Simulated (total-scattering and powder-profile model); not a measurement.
# Small-angle scattering by a nanoparticle of PbH₂O₂

A sphere 2 nm across, with 248 atoms, was cut from crystalline PbH₂O₂, and its scattering of X-rays was summed over all pairs of atoms. It lies in vacuum.

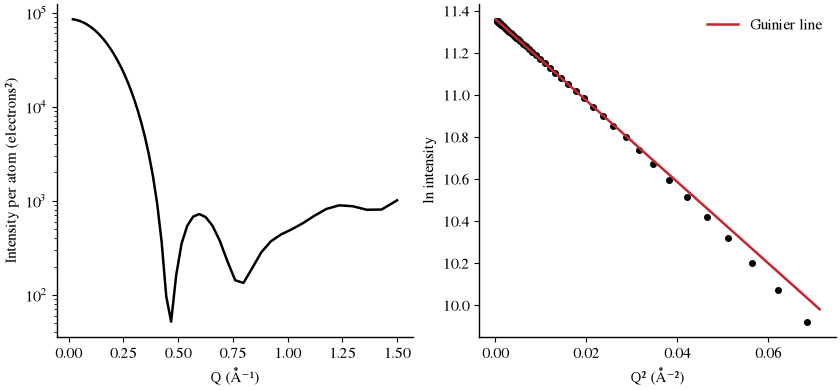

At small Q the intensity follows exp(−Q²R_g²/3). The slope of ln I against Q² is −19.3 Å², so R_g = √(3 × 19.3) = 7.6 Å; the atoms' positions give 7.5 Å. For a smooth sphere R_g = √(3/5) R, 7.7 Å for the radius of 10 Å. The first minimum, at 0.46 Å⁻¹, tells the size too: a sphere has it where QR = 4.49, so R = 9.7 Å. The run says nothing on whether this crystal structure is the stable one.

Unless a measurement is named, the values are calculated.
